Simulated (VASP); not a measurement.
**VASP on YNiI: levels and jobs varied**

How do the results for YNiI move with the method? The steps: rough relaxation of the start cell, second relaxation, reference run, full relaxation (SCAN + D3(BJ) + U + SOC, through ASE), changed input, relaxing cell and atoms (LDA + U, atoms displaced, through ASE), full relaxation (PBE + U, through ASE), a single point (BEEF-vdW, atoms displaced) and relaxation driven by ASE (revPBE + D2, atoms displaced). The cell is invented: other elements were put on sites of a known structure type. It may not be a known or stable phase.

Method: PBE, spin-polarised from a ferromagnetic start (one magnetic atom a cell); plane waves and PAW (Y_sv, Ni, I), in the first sound run; inputs show where later runs differ, in VASP 6.6.1.

## (1) The structure

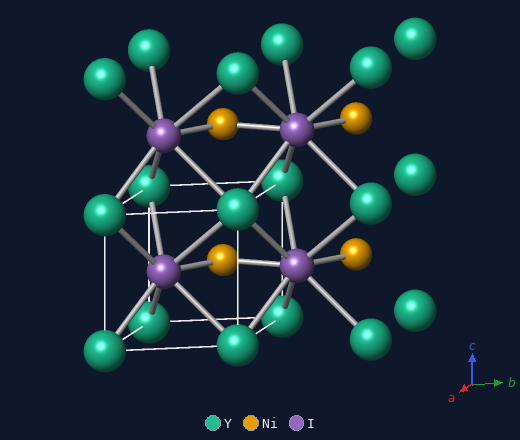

Start, viewed slightly off an axis; yttrium teal, nickel orange, iodine purple. 1×2×2 cells are drawn. Bonds to atoms that aren't drawn are left out. Some periodic images of atoms are drawn too.

## (2) Rough relaxation of the start cell

The start is only an estimate, so a cheap relaxation brings it near a minimum before any careful run. PBE, the usual starting point, adds the gradient of the density.

Input file INCAR:

```
SYSTEM = YNiI
PREC = Normal
ENCUT = 400
EDIFF = 1E-05
NELM = 60
ISMEAR = -1
SIGMA = 0.05
LREAL = .FALSE.
ALGO = Fast
GGA = PE
NBANDS = 21
ISPIN = 2
MAGMOM = 0 1 0
LMAXMIX = 4
LORBIT = 11
LWAVE = .FALSE.
LCHARG = .FALSE.
IBRION = 2
NSW = 40
ISIF = 3
EDIFFG = -0.04
```

Input file POSCAR:

```
YNiI
1.0
    4.5597633400      0.0000000000      0.0000000000
   -2.2798816700      3.9488708900      0.0000000000
    0.0000000000      0.0000000000      4.6941196200
Y Ni I
1 1 1
Direct
    0.0000000000      0.0000000000      0.0000000000
    0.3333333300      0.6666666700      0.5000000000
    0.6666666700      0.3333333300      0.5000000000
```

Input file KPOINTS:

```
Automatic mesh
0
Gamma
4 4 4
0 0 0
```

The projector-augmented-wave data sets are Y_sv, Ni and I (PBE family, release 64).

Launch:

```sh
$ mpirun -np 1 vasp_std
```

What it wrote:

```text
[banner, memory and clock lines left out]
running    1 mpi-ranks, on    1 nodes
 distrk:  each k-point on    1 cores,    1 groups
 distr:  one band on    1 cores,    1 groups

 POSCAR found type information on POSCAR Y NiI
 POSCAR found :  3 types and       3 ions
 LDA part: xc-table for (Slater+PW92), standard interpolation
 POSCAR, INCAR and KPOINTS ok, starting setup
 FFT: planning ... GRIDC
 FFT: planning ... GRID_SOFT
 FFT: planning ... GRID
 WAVECAR not read
 entering main loop
       N       E                     dE             d eps       ncg     rms          rms(c)
DAV:   1     0.137411917132E+03    0.13741E+03   -0.10782E+04  1008   0.105E+03
DAV:   2    -0.479015848990E+01   -0.14220E+03   -0.13669E+03  1088   0.258E+02
DAV:   3    -0.137254358614E+02   -0.89353E+01   -0.87767E+01  1304   0.627E+01
DAV:   4    -0.141378093593E+02   -0.41237E+00   -0.40961E+00  1600   0.119E+01
DAV:   5    -0.141423046942E+02   -0.44953E-02   -0.44943E-02  1225   0.131E+00    0.179E+01
RMM:   6    -0.135057039030E+02    0.63660E+00   -0.95230E-01  1101   0.743E+00    0.103E+01
RMM:   7    -0.137688820827E+02   -0.26318E+00   -0.15220E+00  1228   0.569E+00    0.102E+01
RMM:   8    -0.134159873116E+02    0.35289E+00   -0.99166E-01  1151   0.845E+00    0.489E+00
RMM:   9    -0.134152720154E+02    0.71530E-03   -0.17548E-01  1263   0.354E+00    0.266E+00
RMM:  10    -0.134045480599E+02    0.10724E-01   -0.51483E-02  1303   0.112E+00    0.627E-01
RMM:  11    -0.134047706681E+02   -0.22261E-03   -0.15206E-02  1357   0.693E-01    0.350E-01
RMM:  12    -0.134048119981E+02   -0.41330E-04   -0.43641E-03  1388   0.338E-01    0.180E-01
RMM:  13    -0.134048464239E+02   -0.34426E-04   -0.14771E-03  1406   0.192E-01    0.658E-02
RMM:  14    -0.134048599742E+02   -0.13550E-04   -0.45905E-04  1340   0.114E-01    0.513E-02
RMM:  15    -0.134048761409E+02   -0.16167E-04   -0.16894E-04  1143   0.548E-02    0.239E-02
RMM:  16    -0.134048802525E+02   -0.41116E-05   -0.51629E-05   866   0.340E-02
   1 F= -.13404880E+02 E0= -.13399731E+02  d E =-.134049E+02  mag=     0.0000
 curvature:   0.00 expect dE= 0.000E+00 dE for cont linesearch  0.000E+00
 trial: gam= 0.00000 g(F)=  0.151E-44 g(S)=  0.129E+01 ort = 0.000E+00 (trialstep = 0.100E+01)
 search vector abs. value=  0.129E+01
 bond charge predicted
       N       E                     dE             d eps       ncg     rms          rms(c)
DAV:   1    -0.522362886214E+02   -0.38831E+02   -0.44287E+02  1203   0.183E+02    0.729E+01
RMM:   2    -0.257463527307E+02    0.26490E+02   -0.21472E+02  1460   0.394E+02    0.661E+02
RMM:   3    -0.949375875386E+01    0.16253E+02   -0.16947E+02  1329   0.927E+01    0.110E+02
RMM:   4     0.881512105787E+01    0.18309E+02   -0.41957E+01  1153   0.471E+01    0.494E+01
RMM:   5     0.138515174060E+02    0.50364E+01   -0.11438E+01  1178   0.292E+01    0.239E+01
RMM:   6     0.159920125722E+02    0.21405E+01   -0.70992E+00  1223   0.232E+01    0.153E+01
RMM:   7     0.159689410032E+02   -0.23072E-01   -0.14709E+00  1373   0.108E+01    0.136E+01
RMM:   8     0.159132068718E+02   -0.55734E-01   -0.70132E-01  1471   0.648E+00    0.119E+01
RMM:   9     0.158929973972E+02   -0.20209E-01   -0.33500E-01  1482   0.501E+00    0.105E+01
RMM:  10     0.158570749374E+02   -0.35922E-01   -0.41214E-01  1446   0.423E+00    0.961E+00
RMM:  11     0.158261961745E+02   -0.30879E-01   -0.29701E-01  1480   0.341E+00    0.916E+00
RMM:  12     0.157926792110E+02   -0.33517E-01   -0.31959E-01  1507   0.284E+00    0.879E+00
RMM:  13     0.157627434379E+02   -0.29936E-01   -0.28437E-01  1434   0.249E+00    0.850E+00
RMM:  14     0.157335576939E+02   -0.29186E-01   -0.27943E-01  1494   0.221E+00    0.824E+00
RMM:  15     0.157068318678E+02   -0.26726E-01   -0.25483E-01  1502   0.194E+00    0.821E+00
RMM:  16     0.156920270713E+02   -0.14805E-01   -0.12971E-01  1477   0.178E+00    0.826E+00
RMM:  17     0.156732801041E+02   -0.18747E-01   -0.17877E-01  1350   0.159E+00    0.828E+00
RMM:  18     0.156661398712E+02   -0.71402E-02   -0.60572E-02  1336   0.146E+00    0.829E+00
RMM:  19     0.156543470936E+02   -0.11793E-01   -0.11243E-01  1285   0.133E+00    0.831E+00
RMM:  20     0.156540552678E+02   -0.29183E-03   -0.64248E-03  1294   0.126E+00    0.824E+00
RMM:  21     0.156479716827E+02   -0.60836E-02   -0.62282E-02  1275   0.116E+00    0.820E+00
RMM:  22     0.156498552414E+02    0.18836E-02    0.24788E-02  1311   0.110E+00    0.815E+00
RMM:  23     0.156427150261E+02   -0.71402E-02   -0.47761E-02  1297   0.105E+00    0.810E+00
RMM:  24     0.156410578289E+02   -0.16572E-02    0.29841E-02  1412   0.106E+00    0.806E+00
RMM:  25     0.156340695916E+02   -0.69882E-02   -0.36829E-02  1348   0.991E-01    0.809E+00
RMM:  26     0.156451810102E+02    0.11111E-01    0.35248E-02  1435   0.982E-01    0.792E+00
RMM:  27     0.156496716691E+02    0.44907E-02   -0.22755E-02  1455   0.938E-01    0.783E+00
RMM:  28     0.156592764339E+02    0.96048E-02    0.25157E-02  1493   0.970E-01    0.763E+00
RMM:  29     0.156645311123E+02    0.52547E-02   -0.35032E-02  1521   0.106E+00    0.731E+00
RMM:  30     0.156699894952E+02    0.54584E-02   -0.15431E-02  1527   0.110E+00    0.678E+00
[...]
RMM:  49     0.155868336531E+02   -0.52577E-03   -0.51905E-02  1337   0.614E-01    0.105E+00
RMM:  50     0.155939967597E+02    0.71631E-02    0.21355E-02  1417   0.647E-01    0.901E-01
RMM:  51     0.155974832542E+02    0.34865E-02   -0.35729E-02  1458   0.794E-01    0.724E-01
RMM:  52     0.156009043367E+02    0.34211E-02    0.18547E-02  1388   0.617E-01    0.601E-01
RMM:  53     0.156016785564E+02    0.77422E-03   -0.23540E-02  1417   0.678E-01    0.480E-01
RMM:  54     0.156053552667E+02    0.36767E-02    0.82320E-03  1437   0.789E-01    0.281E-01
RMM:  55     0.156042140263E+02   -0.11412E-02   -0.11472E-02  1379   0.598E-01    0.262E-01
RMM:  56     0.156049519705E+02    0.73794E-03    0.84680E-03  1214   0.536E-01    0.240E-01
RMM:  57     0.156048844986E+02   -0.67472E-04   -0.14778E-03  1310   0.534E-01    0.234E-01
RMM:  58     0.156055214941E+02    0.63700E-03    0.67775E-03  1085   0.482E-01    0.242E-01
RMM:  59     0.156058733386E+02    0.35184E-03    0.38338E-03  1038   0.455E-01    0.248E-01
RMM:  60     0.156063111434E+02    0.43780E-03    0.46224E-03  1017   0.436E-01
|                                                                             |
|           W    W    AA    RRRRR   N    N  II  N    N   GGGG   !!!           |
|           W    W   A  A   R    R  NN   N  II  NN   N  G    G  !!!           |
|           W    W  A    A  R    R  N N  N  II  N N  N  G       !!!           |
|           W WW W  AAAAAA  RRRRR   N  N N  II  N  N N  G  GGG   !            |
|           WW  WW  A    A  R   R   N   NN  II  N   NN  G    G                |
|           W    W  A    A  R    R  N    N  II  N    N   GGGG   !!!           |
|                                                                             |
|     The electronic self-consistency was not achieved in the given           |
|     number of steps (NELM). The forces and other quantities evaluated       |
|     might not be reliable so examine the results carefully. If you find     |
|     spurious results, we suggest increasing NELM, if you were close to      |
|     convergence or switching to a different ALGO or adjusting the           |
|     density mixing parameters otherwise.                                    |
|                                                                             |

   2 F= 0.15606311E+02 E0= 0.15620394E+02  d E =0.290112E+02  mag=     0.1221
[... from here on, the cycles between the ionic steps are left out ...]
   3 F= -.13691852E+02 E0= -.13687034E+02  d E =-.286972E+00  mag=     0.0000
   4 F= -.13846095E+02 E0= -.13839729E+02  d E =-.441215E+00  mag=     0.0000
   5 F= -.14060281E+02 E0= -.14049937E+02  d E =-.655401E+00  mag=     0.0006
   6 F= -.14120129E+02 E0= -.14110274E+02  d E =-.715249E+00  mag=    -0.0000
   7 F= -.14135652E+02 E0= -.14126649E+02  d E =-.730772E+00  mag=     0.0000
   8 F= -.14139171E+02 E0= -.14130579E+02  d E =-.734291E+00  mag=    -0.0000
   9 F= -.14168426E+02 E0= -.14159575E+02  d E =-.292553E-01  mag=     0.0000
  10 F= -.14215986E+02 E0= -.14207613E+02  d E =-.768156E-01  mag=    -0.0000
  11 F= -.14218370E+02 E0= -.14211059E+02  d E =-.791992E-01  mag=     0.0000
  12 F= -.14218409E+02 E0= -.14210990E+02  d E =-.792378E-01  mag=     0.0000
  13 F= -.14218005E+02 E0= -.14210207E+02  d E =0.403108E-03  mag=     0.0000
 trial-energy change:    0.000403  1 .order    0.000021   -0.002439    0.002482
 step:   0.6716(harm=  0.8639)  dis= 0.00000  next Energy=   -14.218857 (dE=-0.448E-03)
 bond charge predicted
       N       E                     dE             d eps       ncg     rms          rms(c)
DAV:   1    -0.142489361808E+02   -0.30929E-01   -0.41889E-01  1254   0.644E+00    0.187E+00
RMM:   2    -0.143970405302E+02   -0.14810E+00   -0.66896E-01  1020   0.685E+00    0.409E+00
RMM:   3    -0.142196027433E+02    0.17744E+00   -0.27512E-01  1024   0.512E+00    0.346E-01
RMM:   4    -0.142184623606E+02    0.11404E-02   -0.14223E-02  1124   0.599E-01    0.183E-01
RMM:   5    -0.142187078641E+02   -0.24550E-03   -0.33559E-03  1307   0.325E-01    0.175E-01
RMM:   6    -0.142187955455E+02   -0.87681E-04   -0.63243E-04  1304   0.127E-01    0.124E-01
RMM:   7    -0.142188652309E+02   -0.69685E-04   -0.27491E-04  1144   0.877E-02    0.513E-02
RMM:   8    -0.142188933252E+02   -0.28094E-04   -0.15766E-04  1102   0.727E-02    0.156E-02
RMM:   9    -0.142189014918E+02   -0.81666E-05   -0.56513E-05   899   0.313E-02
  14 F= -.14218901E+02 E0= -.14211332E+02  d E =-.492890E-03  mag=    -0.0000
 curvature:  -0.43 expect dE=-0.280E-04 dE for cont linesearch -0.939E-05
 trial: gam= 0.00000 g(F)=  0.218E-44 g(S)=  0.649E-04 ort =-0.179E-03 (trialstep = 0.153E+01)
 search vector abs. value=  0.649E-04
 reached required accuracy - stopping structural energy minimisation
```

Run time: 1.9 min. Hardware: 1 MPI rank of Intel Xeon 6975P-C (Granite Rapids), shared host; peak memory 0.18 GiB.

The logs omit lines about the potential files and the build; timing stands in the text.

From OUTCAR (step 2):

```text
ion  position               nearest neighbor table
   1  0.000  0.000  0.000-   2 3.53   3 3.53   2 3.53   3 3.53   3 3.53   3 3.53   2 3.53   2 3.53
                             3 3.53   3 3.53   2 3.53   2 3.53
   2  0.333  0.667  0.500-   3 2.63   3 2.63   3 2.63   1 3.53   1 3.53   1 3.53   1 3.53   1 3.53
                             1 3.53
   3  0.667  0.333  0.500-   2 2.63   2 2.63   2 2.63   1 3.53   1 3.53   1 3.53   1 3.53   1 3.53
                             1 3.53

  LATTYP: Found a hexagonal cell.
 ALAT       =     4.5597633400
 C/A-ratio  =     1.0294656257

 Subroutine GETGRP returns: Found 12 space group operations
 (whereof 12 operations were pure point group operations)

The static configuration has the point symmetry D_3h.

 Found     12 irreducible k-points:

   k-points           NKPTS =     12   k-points in BZ     NKDIM =     12   number of bands    NBANDS=     21

   dimension x,y,z NGX =    24 NGY =   24 NGZ =   24
   dimension x,y,z NGXF=    48 NGYF=   48 NGZF=   48

   ENCUT  =  400.0 eV  29.40 Ry    5.42 a.u.   7.44  7.44  7.65*2*pi/ulx,y,z

   NELECT =      28.0000    total number of electrons

 k-points in reciprocal lattice and weights: Automatic mesh
   0.00000000  0.00000000  0.00000000       0.016
   0.25000000  0.00000000  0.00000000       0.094
   0.50000000  0.00000000  0.00000000       0.047
   0.25000000  0.25000000  0.00000000       0.094
   0.00000000  0.00000000  0.25000000       0.031
   0.25000000  0.00000000  0.25000000       0.188
   0.50000000  0.00000000  0.25000000       0.094
   0.25000000  0.25000000  0.25000000       0.188
   0.00000000  0.00000000  0.50000000       0.016
   0.25000000  0.00000000  0.50000000       0.094
   0.50000000  0.00000000  0.50000000       0.047
   0.25000000  0.25000000  0.50000000       0.094

 average (electrostatic) potential at core
       1 -33.3542       2 -83.2653       3 -90.7441

 E-fermi :   8.3463

 spin component 1
 k-point     1 :       0.0000    0.0000    0.0000
  band No.  band energies     occupation
    ...
     11       6.2387      1.00000
     12       6.2387      1.00000
     13       6.7335      1.00000
     14       6.7335      1.00000
     15       8.2537      0.86443
     16      10.0245      0.00000
     17      10.0245      0.00000
     18      10.1415      0.00000
     19      10.1415      0.00000
     20      12.0354      0.00000
    ...

 k-point     2 :       0.2500    0.0000    0.0000
  band No.  band energies     occupation
    ...
     10       6.0282      1.00000
     11       6.1503      1.00000
     12       6.4162      1.00000
     13       6.4216      1.00000
     14       7.3066      1.00000
     15       8.8464      0.00005
     16       9.3638      0.00000
     17       9.8993      0.00000
     18      10.1583      0.00000
     19      10.5802      0.00000
    ...

 k-point     3 :       0.5000    0.0000    0.0000
  band No.  band energies     occupation
    ...
     10       5.9907      1.00000
     11       6.0661      1.00000
     12       6.0828      1.00000
     13       6.7811      1.00000
     14       7.3869      1.00000
     15       9.8268      0.00000
     16      10.0419      0.00000
     17      10.1319      0.00000
     18      10.1732      0.00000
     19      10.2202      0.00000
    ...

 k-point     4 :       0.2500    0.2500    0.0000
  band No.  band energies     occupation
    ...
     10       5.9020      1.00000
     11       6.1315      1.00000
     12       6.2198      1.00000
     13       6.7464      1.00000
     14       8.3272      0.59415
     15       8.4505      0.11059
     16       9.0362      0.00000
     17       9.9927      0.00000
     18      11.0017      0.00000
     19      11.6037      0.00000
    ...

 k-point     5 :       0.0000    0.0000    0.2500
  band No.  band energies     occupation
    ...
     10       6.0255      1.00000
     11       6.3044      1.00000
     12       6.9100      1.00000
     13       6.9100      1.00000
     14       7.0125      1.00000
     15       8.5662      0.01215
     16       8.5662      0.01215
     17       9.1243      0.00000
     18      10.4421      0.00000
     19      10.4421      0.00000
    ...

 k-point     6 :       0.2500    0.0000    0.2500
  band No.  band energies     occupation
    ...
     10       6.0481      1.00000
     11       6.1170      1.00000
     12       6.3131      1.00000
     13       6.4755      1.00000
     14       7.7126      1.00000
     15       8.8340      0.00006
     16       9.2085      0.00000
     17      10.0801      0.00000
     18      10.8531      0.00000
     19      11.1941      0.00000
    ...

  Total       -0.0153897     -0.0153897     -0.0596982     -0.0000000      0.0000000     -0.0000000
  in kB       -0.3834539     -0.3834539     -1.4874613     -0.0000000      0.0000000     -0.0000000
  external PRESSURE =      -0.7514564 kB  Pullay stress =       0.0000000 kB

  energy-cutoff  :      400.00
  volume of cell :       64.30
      direct lattice vectors                 reciprocal lattice vectors
     4.369911557 -0.000000000  0.000000000     0.228837583  0.132119440  0.000000000
    -2.184955778  3.784454422 -0.000000000     0.000000000  0.264238881 -0.000000000
    -0.000000000  0.000000000  3.888214341     0.000000000  0.000000000  0.257187468

 POSITION                                       TOTAL-FORCE (eV/Angst)
 -----------------------------------------------------------------------------------
     -0.00000      0.00000     -0.00000         0.000000     -0.000000      0.000000
     -0.00000      2.52297      1.94411        -0.000000      0.000000      0.000000
      2.18496      1.26148      1.94411         0.000000     -0.000000      0.000000
 -----------------------------------------------------------------------------------
    total drift:                                0.000005     -0.000003     -0.000000

  FREE ENERGIE OF THE ION-ELECTRON SYSTEM (eV)
  ---------------------------------------------------
  free  energy   TOTEN  =       -14.2189014918 eV

  energy  without entropy=      -14.2037629838  energy(sigma->0) =      -14.21133224

 reached required accuracy - stopping structural energy minimisation

 total charge
# of ion       s       p       d       f       tot
--------------------------------------------------
    1        2.167   6.229   1.041   0.034   9.472
    2        0.398   0.392   8.524   0.000   9.314
    3        1.493   2.671   0.181   0.000   4.345
--------------------------------------------------
tot          4.058   9.292   9.747   0.034  23.131

 magnetization (x)
# of ion       s       p       d       f       tot
--------------------------------------------------
    1       -0.000  -0.000  -0.000   0.000  -0.000
    2        0.000  -0.000   0.000   0.000   0.000
    3       -0.000  -0.000   0.000   0.000  -0.000
--------------------------------------------------
tot         -0.000  -0.000   0.000   0.000  -0.000

[... 5 further parts left out ...]
```

CONTCAR:

```
YNiI
   1.00000000000000
     4.3699115565506830   -0.0000000000000000    0.0000000000000000
    -2.1849557782753415    3.7844544222500431   -0.0000000000000000
    -0.0000000000000000    0.0000000000000000    3.8882143410456176
  Y               Ni              I
     1     1     1
Direct
     0.0000000000000000    0.0000000000000000    0.0000000000000000
     0.3333333300000021    0.6666666699999979    0.5000000000000000
     0.6666666699999979    0.3333333300000021    0.5000000000000000
```

The moments of the start collapse, so the state is non-magnetic; other starts or orders were not tried. The k-mesh is coarse for a metal. LASPH is off, so gradient terms of the non-spherical density inside the spheres are left out; for open d or f shells this can shift gaps and moments. This relaxation is a rough one on cheap settings, only to bring the start near its minimum. After so large a change of volume the plane waves of the start cell no longer fit, so the final stress carries a basis-set error. The run keeps the 12 symmetry operations of its start, so it cannot find a distortion of lower symmetry.

(Part 1 of 6 ends here.)

[Lines on the potential files, build, host, timing and source positions are cut from VASP's logs without a mark.]

[Logs are printed without paths, hosts, clocks, repeated set-up lines and the standing remarks that a program may print on its own settings, such as how far it seeks lower states.]

[Hosts, paths, dates, database ids (printed as entryN), source tags and the programs' standing remarks are cut or masked in the printed files.]

[A measured line is paired with the nearest computed mode of its activity, which favours agreement.]

[In band tables of VASP the shares of atoms and orbitals are scaled to a sum of 1 inside the atoms' spheres.]
